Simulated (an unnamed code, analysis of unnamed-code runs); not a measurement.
## Local vibrational mode of the Li vacancy with H in LiTaO3 (PBE)

Subject: Li vacancy with H in LiTaO3. Wanted: its local vibrational mode, in one set-up (PBE, 80-site cell, PBE lattice, 420 eV, k: the single point 1/4 1/4 1/4, anharmonic cut along the mode). The model is a cell of 80 host atoms with 1 Li taken out and 1 H put in. The frequencies come from force constants among the defect atom and its neighbours, with the masses of the isotopes named.

What was measured. O-H stretch, 1H: 3475 cm⁻¹, by FT-IR absorption (“Optical Properties of Mg, Fe, Co-Doped Near-Stoichiometric LiTaO3 Single Crystals”, 2012, pmc:5448910). The runs below try to reproduce this.

Method: plane-wave PAW DFT, PBE; relaxation of all atoms of a defect supercell, in the unnamed code.

## Step 1: The starting structure

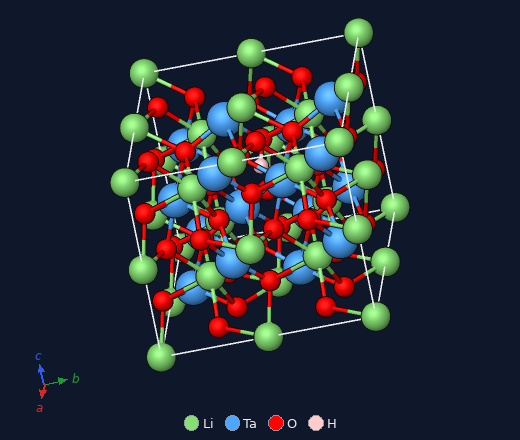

The starting structure, seen slightly off an axis (lithium green, tantalum blue, oxygen red, hydrogen pink). Bonds to atoms that aren't drawn are left out. Some periodic images of atoms are drawn too.

The cell holds 80 atoms: 15 Li, 16 Ta, 48 O and 1 H. Its edges and angles: a = 11.049 Å, b = 11.049 Å, c = 11.049 Å, α = 56.1°, β = 56.1°, γ = 56.1°. It derives from LiTaO3 (space group R3c). Nearest the centre at fractional (0.610, 0.610, 0.610): H80 at 1.06 Å, O65 at 2.06 Å, O56 at 2.06 Å, O37 at 2.06 Å, O68 at 2.32 Å, O39 at 2.32 Å, O60 at 2.32 Å, Ta3 at 3.06 Å.

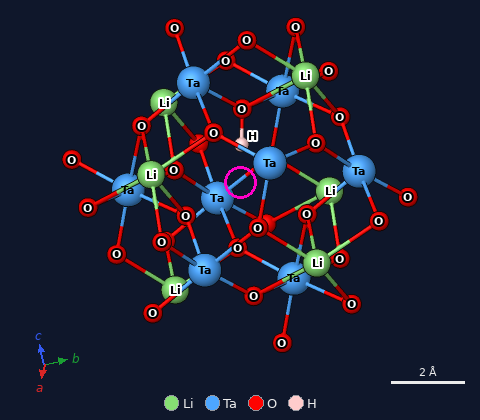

The atoms within 5 Å of the centre. A ring marks the centre wherever it is empty.

The host's primitive cell comes from a first run (plane-wave PAW DFT, PBE; relaxation of the host's cell and atoms): vectors of 5.525, 5.525 and 5.525 Å. That is 10.83 Å³ an atom, 2.5 % over the diffraction cell's volume. The supercell is built on it.

## Step 2: Relaxation, charge 0

Every later number rests on the structure around the defect, so the atoms are relaxed at the host's lattice first.

relax/input.yaml

```yaml
relax:
  f_tol: 0.01
  max_steps: 80
  random_displacement: { amplitude: 0.02, seed: 925 }
crystal:
  lattice:
    - [5.19154988, 2.99734268, 9.28150886]
    - [-5.19154988, 2.99734268, 9.28150886]
    - [0.0, -5.99468547, 9.28150882]
  atoms:
    - { symbol: Li, position: [0.358739673, 0.358739673, 0.358739673] }
    - { symbol: Li, position: [0.108739673, 0.108739673, 0.108739673] }
    - { symbol: Ta, position: [0.499806677, 0.499806677, 0.499806677] }
    - { symbol: Ta, position: [0.249806677, 0.249806677, 0.249806677] }
    - { symbol: O, position: [0.136613303, 0.318760619, 0.440529728] }
    - { symbol: O, position: [0.318760619, 0.440529728, 0.136613303] }
    - { symbol: O, position: [0.440529728, 0.136613303, 0.318760619] }
    - { symbol: O, position: [0.190529728, 0.068760619, 0.386613303] }
    - { symbol: O, position: [0.386613303, 0.190529728, 0.068760619] }
    - { symbol: O, position: [0.068760619, 0.386613303, 0.190529728] }
    - { symbol: Li, position: [0.358739673, 0.358739673, 0.858739673] }
    - { symbol: Li, position: [0.108739673, 0.108739673, 0.608739673] }
    - { symbol: Ta, position: [0.499806677, 0.499806677, 0.999806677] }
    - { symbol: Ta, position: [0.249806677, 0.249806677, 0.749806677] }
    - { symbol: O, position: [0.136613303, 0.318760619, 0.940529728] }
    - { symbol: O, position: [0.318760619, 0.440529728, 0.636613303] }
    - { symbol: O, position: [0.440529728, 0.136613303, 0.818760619] }
    - { symbol: O, position: [0.190529728, 0.068760619, 0.886613303] }
    - { symbol: O, position: [0.386613303, 0.190529728, 0.568760619] }
    - { symbol: O, position: [0.068760619, 0.386613303, 0.690529728] }
    - { symbol: Li, position: [0.358739673, 0.858739673, 0.358739673] }
    - { symbol: Li, position: [0.108739673, 0.608739673, 0.108739673] }
    - { symbol: Ta, position: [0.499806677, 0.999806677, 0.499806677] }
    - { symbol: Ta, position: [0.249806677, 0.749806677, 0.249806677] }
    - { symbol: O, position: [0.136613303, 0.818760619, 0.440529728] }
    - { symbol: O, position: [0.318760619, 0.940529728, 0.136613303] }
    - { symbol: O, position: [0.440529728, 0.636613303, 0.318760619] }
    - { symbol: O, position: [0.190529728, 0.568760619, 0.386613303] }
    - { symbol: O, position: [0.386613303, 0.690529728, 0.068760619] }
    - { symbol: O, position: [0.068760619, 0.886613303, 0.190529728] }
    - { symbol: Li, position: [0.358739673, 0.858739673, 0.858739673] }
    - { symbol: Li, position: [0.108739673, 0.608739673, 0.608739673] }
    - { symbol: Ta, position: [0.499806677, 0.999806677, 0.999806677] }
    - { symbol: Ta, position: [0.249806677, 0.749806677, 0.749806677] }
    - { symbol: O, position: [0.136613303, 0.818760619, 0.940529728] }
    - { symbol: O, position: [0.318760619, 0.940529728, 0.636613303] }
    - { symbol: O, position: [0.440529728, 0.636613303, 0.818760619] }
    - { symbol: O, position: [0.190529728, 0.568760619, 0.886613303] }
    - { symbol: O, position: [0.386613303, 0.690529728, 0.568760619] }
    - { symbol: O, position: [0.068760619, 0.886613303, 0.690529728] }
    - { symbol: Li, position: [0.858739673, 0.358739673, 0.358739673] }
    - { symbol: Li, position: [0.608739673, 0.108739673, 0.108739673] }
    - { symbol: Ta, position: [0.999806677, 0.499806677, 0.499806677] }
    - { symbol: Ta, position: [0.749806677, 0.249806677, 0.249806677] }
    - { symbol: O, position: [0.636613303, 0.318760619, 0.440529728] }
    - { symbol: O, position: [0.818760619, 0.440529728, 0.136613303] }
    - { symbol: O, position: [0.940529728, 0.136613303, 0.318760619] }
    - { symbol: O, position: [0.690529728, 0.068760619, 0.386613303] }
    - { symbol: O, position: [0.886613303, 0.190529728, 0.068760619] }
    - { symbol: O, position: [0.568760619, 0.386613303, 0.190529728] }
    - { symbol: Li, position: [0.858739673, 0.358739673, 0.858739673] }
    - { symbol: Li, position: [0.608739673, 0.108739673, 0.608739673] }
    - { symbol: Ta, position: [0.999806677, 0.499806677, 0.999806677] }
    - { symbol: Ta, position: [0.749806677, 0.249806677, 0.749806677] }
    - { symbol: O, position: [0.636613303, 0.318760619, 0.940529728] }
    - { symbol: O, position: [0.818760619, 0.440529728, 0.636613303] }
    - { symbol: O, position: [0.940529728, 0.136613303, 0.818760619] }
    - { symbol: O, position: [0.690529728, 0.068760619, 0.886613303] }
    - { symbol: O, position: [0.886613303, 0.190529728, 0.568760619] }
    - { symbol: O, position: [0.568760619, 0.386613303, 0.690529728] }
    - { symbol: Li, position: [0.858739673, 0.858739673, 0.358739673] }
    - { symbol: Li, position: [0.608739673, 0.608739673, 0.108739673] }
    - { symbol: Ta, position: [0.999806677, 0.999806677, 0.499806677] }
    - { symbol: Ta, position: [0.749806677, 0.749806677, 0.249806677] }
    - { symbol: O, position: [0.636613303, 0.818760619, 0.440529728] }
    - { symbol: O, position: [0.818760619, 0.940529728, 0.136613303] }
    - { symbol: O, position: [0.940529728, 0.636613303, 0.318760619] }
    - { symbol: O, position: [0.690529728, 0.568760619, 0.386613303] }
    - { symbol: O, position: [0.886613303, 0.690529728, 0.068760619] }
    - { symbol: O, position: [0.568760619, 0.886613303, 0.190529728] }
    - { symbol: Li, position: [0.858739673, 0.858739673, 0.858739673] }
    - { symbol: Ta, position: [0.999806677, 0.999806677, 0.999806677] }
    - { symbol: Ta, position: [0.749806677, 0.749806677, 0.749806677] }
    - { symbol: O, position: [0.636613303, 0.818760619, 0.940529728] }
    - { symbol: O, position: [0.818760619, 0.940529728, 0.636613303] }
    - { symbol: O, position: [0.940529728, 0.636613303, 0.818760619] }
    - { symbol: O, position: [0.690529728, 0.568760619, 0.886613303] }
    - { symbol: O, position: [0.886613303, 0.690529728, 0.568760619] }
    - { symbol: O, position: [0.568760619, 0.886613303, 0.690529728] }
    - { symbol: H, position: [0.522444, 0.6236, 0.717003] }
basis:
  ecutwfc: 420
  xc_grid: 2
hamiltonian:
  xc: pbe
kpoints:
  mp_grid: { grid: [1, 1, 1], shift: [0.25, 0.25, 0.25] }
scf:
  occupations: { method: fermi_dirac, width: 0.01 }
  max_iter: 120
output:
  forces: true
checkpoint:
  write: "../relax.run"
  compress: false
  write_wavefunctions: true
  write_every: 100000
```

Started as:

```bash
dft run input.yaml --threads 4 --pin off --max-ram 7536MiB --backend cpu --events-out ev --progress --plain --runs-dir out
```

Numbers of over 12 decimals in the logs are rounded to 6 here.

The log of the run:

```text
[... repeated set-up lines and file paths are left out, and long positions are rounded to six places ...]
Engine: dft, aarch64-unknown-linux-gnu
Pseudopotentials: kind: paw
Pseudopotential: Li, paw, valence charge 3, recommended cutoff 420 eV (normal), Li.paw
Pseudopotential: Ta, paw, valence charge 13, recommended cutoff 420 eV (normal), Ta.paw
Pseudopotential: O, paw, valence charge 6, recommended cutoff 420 eV (normal), O.paw
Pseudopotential: H, paw, valence charge 1, recommended cutoff 420 eV (normal), H.paw
Functional definition: PBE
  parameter kappa = 0.804
  parameter beta = 0.066725
  exchange = pbe_x(kappa = kappa, mu = beta*pi^2/3)
  correlation = pbe_c(beta = beta)
Crystal: 80 atoms, lattice volume = 866.569 Å³
Basis set: ecut = 420 eV, 16993 PW (Γ), exchange–correlation on 150×150×150 points (8 copies of the dense FFT grid, shifted against one another)
Bands: 351, of which v1, the nominal top of the filled ones, is band 271 counted from 1 (270 counted from 0)
Symmetry: 1 space group operations
k-points: 1
Non-local potential: Li, projectors of the file, l = 0: 3, l = 1: 2, l = 2: 1
Non-local potential: Ta, projectors of the file, l = 0: 3, l = 1: 2, l = 2: 2, l = 3: 1
Non-local potential: O, projectors of the file, l = 0: 2, l = 1: 2, l = 2: 1
Non-local potential: H, projectors of the file, l = 0: 2, l = 1: 1
PAW form: soft (Blöchl's): semilocal exchange-correlation on the pseudo side does not see the compensation charge
PAW one-centre angular grid: Li, 110 points (default); XC on 64 Gauss nodes
PAW one-centre angular grid: Ta, 590 points (default); XC on 64 Gauss nodes
PAW one-centre angular grid: O, 110 points (default); XC on 64 Gauss nodes
PAW one-centre angular grid: H, 110 points (default); XC on 64 Gauss nodes
Initial density: superposition of atomic densities (neutral atoms: chi_scale 0, normalization atom), corrected by the library's trained network
Initial wavefunctions: pseudopotential atomic-orbital guess
Functional: x = pbe(κ = 0.804, μ = 0.219515), c = pbe(β = 0.066725)
SCF iter   1: F=—  HF=-189333.827744 eV  |F-HF|=—  |Δ(HF+E_count)|=         —  Δρ=1.82e-3  dr2=1.96e-2  ethr=1.77e-3  ⟨swp⟩=6.0  Hψ=1318  notcnv=0  defer=62
preconditioner: auto → Resta (q_TF=auto, 2.523 Å⁻¹)  ε∞=5.0  [insulator: Δε(μ)=3.536 eV  Ē_g=12.348 eV  σ=0.010 eV  W_gap=1.00  n_scr=234 (ndim 8)  ℏωp=24.7 eV  f_vac=0.022  D(μ)=0.00/eV (n_scr^D=0)  ε∞_Penn≈5.0]
SCF iter   2: F=—  HF=-189333.832201 eV  |F-HF|=—  |Δ(HF+E_count)|=   4.46e-3  Δρ=9.62e-4  dr2=4.41e-3  ethr=3.62e-6  ⟨swp⟩=3.0  Hψ=682  notcnv=0  defer=75
SCF iter   3: F=—  HF=-189333.837172 eV  |F-HF|=—  |Δ(HF+E_count)|=   4.97e-3  Δρ=4.31e-4  dr2=1.47e-3  ethr=8.13e-7  ⟨swp⟩=2.0  Hψ=473  notcnv=0  defer=75
SCF iter   4: F=—  HF=-189333.837686 eV  |F-HF|=—  |Δ(HF+E_count)|=   5.14e-4  Δρ=1.10e-4  dr2=1.10e-4  ethr=2.71e-7  ⟨swp⟩=2.0  Hψ=468  notcnv=0  defer=75
SCF iter   5: F=—  HF=-189333.837735 eV  |F-HF|=—  |Δ(HF+E_count)|=   4.89e-5  Δρ=5.72e-5  dr2=2.69e-5  ethr=2.03e-8  ⟨swp⟩=3.0  Hψ=469  notcnv=0  defer=75
SCF iter   6: F=—  HF=-189333.837740 eV  |F-HF|=—  |Δ(HF+E_count)|=   4.39e-6  Δρ=2.17e-5  dr2=3.70e-6  ethr=4.97e-9  ⟨swp⟩=3.0  Hψ=470  notcnv=0  defer=75
SCF iter   7: F=-189333.837742 eV  HF=-189333.837742 eV  |F-HF|=2.76e-7  |Δ(HF+E_count)|=   2.51e-6  Δρ=1.13e-5  dr2=1.05e-6  ethr=4.61e-10  ⟨swp⟩=4.0  Hψ=1041  notcnv=0
SCF 1 converged in 7 iterations: F = -189333.837742 eV  dr2 = 1.05e-6
  greatest PAW one-centre occupation: 1.000 electrons in one spin orbital (limit 2), on the Li atom at site 30 (counted from 0), in its partial waves of l = 0
relax step   1: F+E_penalty+E_count = -189333.83774200 eV  Δ(F+E_penalty+E_count) = +0.000e0 eV  max|allowed force component| = 2.763e0 eV/Å  Δτ_max = 0.0000 Å  (7 SCF iters, dr2 threshold 2.50e-6 eV, accepted)
[... the SCF cycles and remarks between the steps are left out from here to the last step ...]
relax step   2: F+E_penalty+E_count = -189334.72407567 eV  Δ(F+E_penalty+E_count) = -8.863e-1 eV  max|allowed force component| = 1.303e0 eV/Å  Δτ_max = 0.1941 Å  (7 SCF iters, dr2 threshold 1.00e-4 eV, accepted)
relax step   3: F+E_penalty+E_count = -189334.82751503 eV  Δ(F+E_penalty+E_count) = -1.034e-1 eV  max|allowed force component| = 7.215e-1 eV/Å  Δτ_max = 0.0900 Å  (5 SCF iters, dr2 threshold 1.00e-4 eV, accepted)
relax step   4: F+E_penalty+E_count = -189334.88464423 eV  Δ(F+E_penalty+E_count) = -5.713e-2 eV  max|allowed force component| = 2.475e-1 eV/Å  Δτ_max = 0.2000 Å  (6 SCF iters, dr2 threshold 1.00e-4 eV, accepted)
relax step   5: F+E_penalty+E_count = -189334.90709607 eV  Δ(F+E_penalty+E_count) = -2.245e-2 eV  max|allowed force component| = 2.913e-1 eV/Å  Δτ_max = 0.1496 Å  (6 SCF iters, dr2 threshold 7.21e-6 eV, accepted)
relax step   6: F+E_penalty+E_count = -189334.91358409 eV  Δ(F+E_penalty+E_count) = -6.488e-3 eV  max|allowed force component| = 1.562e-1 eV/Å  Δτ_max = 0.0457 Å  (5 SCF iters, dr2 threshold 9.99e-6 eV, accepted)
relax step   7: F+E_penalty+E_count = -189334.89190202 eV  Δ(F+E_penalty+E_count) = +2.168e-2 eV  max|allowed force component| = 2.449e-1 eV/Å  Δτ_max = 0.0370 Å  (7 SCF iters, dr2 threshold 7.01e-6 eV, rejected (line search))
relax step   8: F+E_penalty+E_count = -189334.91720530 eV  Δ(F+E_penalty+E_count) = -3.621e-3 eV  max|allowed force component| = 3.737e-2 eV/Å  Δτ_max = 0.0185 Å  (8 SCF iters, accepted)
relax step   9: F+E_penalty+E_count = -189334.91741799 eV  Δ(F+E_penalty+E_count) = -2.127e-4 eV  max|allowed force component| = 1.825e-2 eV/Å  Δτ_max = 0.0140 Å  (7 SCF iters, accepted)
relax step  10: F+E_penalty+E_count = -189334.91765883 eV  Δ(F+E_penalty+E_count) = -2.408e-4 eV  max|allowed force component| = 1.023e-2 eV/Å  Δτ_max = 0.0078 Å  (7 SCF iters, accepted)
SCF iter   1: F=—  HF=-189334.917516 eV  |F-HF|=—  |Δ(HF+E_count)|=         —  Δρ=8.25e-5  dr2=3.97e-5  ethr=8.14e-8  ⟨swp⟩=4.0  Hψ=763  notcnv=0  defer=75
SCF iter   2: F=—  HF=-189334.917694 eV  |F-HF|=—  |Δ(HF+E_count)|=   1.78e-4  Δρ=4.40e-5  dr2=1.01e-5  ethr=7.33e-9  ⟨swp⟩=2.0  Hψ=405  notcnv=0  defer=75
SCF iter   3: F=—  HF=-189334.917695 eV  |F-HF|=—  |Δ(HF+E_count)|=   1.09e-7  Δρ=2.17e-5  dr2=3.82e-6  ethr=1.87e-9  ⟨swp⟩=2.0  Hψ=468  notcnv=0  defer=75
SCF iter   4: F=—  HF=-189334.917694 eV  |F-HF|=—  |Δ(HF+E_count)|=   5.34e-7  Δρ=4.47e-6  dr2=1.88e-7  ethr=7.04e-10  ⟨swp⟩=2.0  Hψ=440  notcnv=0  defer=75
SCF iter   5: F=-189334.917694 eV  HF=-189334.917694 eV  |F-HF|=1.09e-8  |Δ(HF+E_count)|=   3.98e-8  Δρ=1.88e-6  dr2=3.03e-8  ethr=1.85e-11  ⟨swp⟩=4.0  Hψ=939  notcnv=0
SCF 11 converged in 5 iterations: F = -189334.917694 eV  dr2 = 3.03e-8
relax step  11: F+E_penalty+E_count = -189334.91769404 eV  Δ(F+E_penalty+E_count) = -3.521e-5 eV  max|allowed force component| = 3.554e-3 eV/Å  Δτ_max = 0.0024 Å  (5 SCF iters, accepted)
NSCF: frozen V_eff on 1 k-points
the band table was solved once a step of the walk had ended and its energy, with any forces and stress, was formed, with the checks that follow a solve (1431 applications of the Hamiltonian). They found nothing against the state; [...]
SCF converged after 5 iterations
Free energy (F): -189334.917694 eV
Harris-Foulkes:  -189334.917694 eV  (|F-HF|=1.09e-8)
Internal energy: -189334.917694 eV  (E = F + TS)
E sigma→0 (E₀):  -189334.917694 eV
Fermi energy:    9.278750 eV
--- Per-component energies (eV) ---
  E_band       = -4861.903639
  E_kinetic    = 14567.253697
  E_local      = -32570.660017  (includes V_loc(G=0)·N_el)
  E_nonlocal   = 2032.736137
  E_hartree    = 11411.978866
  E_xc         = -7202.949195
  E_vxc        = -7995.788670  (∫ρ·V_xc dr)
  E_paw        = -142255.575140  (= ΣΔE_a)
  E_vpaw       = -3719.524683  (= ΣTr[D̂ρ^β])
  E_aug_tail   = 0.119752  (compensation charges beyond the density's cutoff)
  E_ewald      = -35317.821793
  E_smearing   = -0.000000  (= −TS)
  E_closure    = 0.000000  (closes the sum)
  Σ components = -189334.917694   (vs F -189334.917694, Δ=0.00e0)
--- Forces (eV/Å), atoms counted from 1 ---
  atom   1  Li     0.00062892    -0.00069461     0.00049921
  atom   2  Li    -0.00025624    -0.00018686     0.00002503
  [... 10 atoms left out ...]
  atom  13  Ta     0.00355395     0.00225335    -0.00151826
  [... 20 atoms left out ...]
  atom  34  Ta     0.00242144     0.00069877     0.00046544
  [... 1 atom left out ...]
  atom  36  O     -0.00069218     0.00088249     0.00022101
  atom  37  O      0.00163486     0.00117656     0.00060927
  [... 1 atom left out ...]
  atom  39  O     -0.00013986     0.00000518     0.00003360
  [... 16 atoms left out ...]
  atom  56  O     -0.00033946     0.00146523     0.00032360
  [... 3 atoms left out ...]
  atom  60  O      0.00023937     0.00085273     0.00048985
  [... 4 atoms left out ...]
  atom  65  O      0.00077481    -0.00018777     0.00025728
  [... 2 atoms left out ...]
  atom  68  O     -0.00006064     0.00035652    -0.00025013
  [... 11 atoms left out ...]
  atom  80  H     -0.00111698    -0.00220816    -0.00034923
  max |Σ_I F_I| component: 4.30e-5 eV/Å
--- Band table (eV) ---
  k-point 0: bands = ["-59.8375", "-59.7881", "-59.7630", "-59.7190", [... 343 left out ...] "17.4816", "17.4990", "17.5468", "17.5835"]
--- Relaxed structure (11 steps of the walk, 10 accepted, 0 SCFs on fresh bases) ---
  F+E_penalty+E_count = -189334.91769404 eV   max|allowed force component| = 3.554e-3 eV/Å
  atoms:
    - { symbol: Li, position: [0.351828, 0.355260, 0.370058] }
    - { symbol: Li, position: [0.113340, 0.106628, 0.104227] }
    [... 10 atoms left out ...]
    - { symbol: Ta, position: [0.503136, 0.488208, 1.017309] }
    [... 20 atoms left out ...]
    - { symbol: Ta, position: [0.244779, 0.753721, 0.744980] }
    [... 1 atom left out ...]
    - { symbol: O, position: [0.318279, 0.940247, 0.634093] }
    - { symbol: O, position: [0.449562, 0.636602, 0.811586] }
    [... 1 atom left out ...]
    - { symbol: O, position: [0.379398, 0.693116, 0.567502] }
    [... 16 atoms left out ...]
    - { symbol: O, position: [0.824283, 0.432457, 0.641663] }
    [... 3 atoms left out ...]
    - { symbol: O, position: [0.565240, 0.382525, 0.692694] }
    [... 4 atoms left out ...]
    - { symbol: O, position: [0.639036, 0.826618, 0.432298] }
    [... 2 atoms left out ...]
    - { symbol: O, position: [0.691417, 0.565768, 0.381855] }
    [... 11 atoms left out ...]
    - { symbol: H, position: [0.544080, 0.627627, 0.718586] }
```

The job ended after 3 min (4 threads of Arm Neoverse V1, shared host; peak memory 2 GiB).

(Continued in part 2 of 2.)

[Logs are printed without paths, hosts, clocks, repeated set-up lines and the standing remarks that a program may print on its own settings, such as how far it seeks lower states.]

[Hosts, paths, dates, database ids (printed as entryN), source tags and the programs' standing remarks are cut or masked in the printed files.]

[For some hosts the program warned that the k-mesh of the response run may be too coarse for force constants and the static dielectric constant; such warnings are not shown here.]
